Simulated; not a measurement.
# Single-point calculation, with input and output: Si2HS (charge −1)

Si2HS, charge −1, SMILES [Si-]#[Si]S, computed with RKS PBE-D4/def2-TZVPPD.

The geometry is a minimum found at another level. The geometry comes from this level: PBE0-D4/def2-TZVPD.

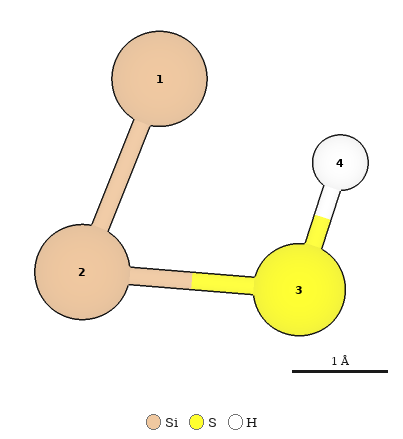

The structure as given in the input (ball-and-stick view, seen on its broad side; atoms are numbered from 1 in the order of the input).

## Input
```yaml
crystal:
  periodic: [false, false, false]
  atoms:
    - {symbol: Si, position_ang: [-1.249851, -0.238959, 0.662744]}
    - {symbol: Si, position_ang: [-0.412865, 1.560534, -0.264541]}
    - {symbol: S, position_ang: [1.137644, -0.109017, -0.508772]}
    - {symbol: H, position_ang: [0.525073, -1.212547, 0.110559]}
basis:
  gaussian: {orbitals: "def2-TZVPPD.json"}
total_charge: -1
hamiltonian: {xc: pbe, dispersion: d4}
```

Launch command:
```bash
dft run in.yaml --threads 2 --pin off --events-out ev --progress --plain --max-ram 4352MiB
```

## Output
```
Functional definition: PBE
  name "PBE"
  cite "Perdew, Burke & Ernzerhof, Phys. Rev. Lett. 77, 3865 (1996) doi:10.1103/PhysRevLett.77.3865"
  parent pbe
  parameter kappa = 0.804
  parameter beta = 0.06672455060314922
  exchange = pbe_x(kappa = kappa, mu = beta*pi^2/3)
  correlation = pbe_c(beta = beta)
987 factors; their error is unknown
mean field evaluation 1: about -26593.2815 eV, gradient 2.1e1 eV
mean field evaluation 2: about -26582.0267 eV, gradient 5.9e1 eV
mean field evaluation 4: about -26594.4017 eV, gradient 9.7e0 eV
mean field evaluation 8: about -26594.8343 eV, gradient 1.3e-1 eV
mean field evaluation 16: about -26594.8069 eV, gradient 9.0e-5 eV
mean field -26594.80692034 eV, -977.3411277150 hartree, gradient 9.0e-5 eV, S^2 0.000000; 1 other end points of the search recorded, 0 dependent functions left out
reference -26594.80696194 eV, -977.3411292437 hartree; 23, 23 occupied and 141, 141 virtual orbitals, 987 factors
Total energy: -26594.97856971 eV, -977.3474357128 hartree
```

## Summary

- outcome: converged
- total energy: −26594.9786 eV
- mean-field energy: −26594.8070 eV
- dispersion energy: −0.1716 eV
- SCF solution under orbital rotations: stable
- hardware: 2 threads of Intel Xeon @ 2.50GHz, 11 GiB of memory available, shared host
- wall time: 2 s (CPU time 3.7 s)
- peak memory: 0.22 GiB
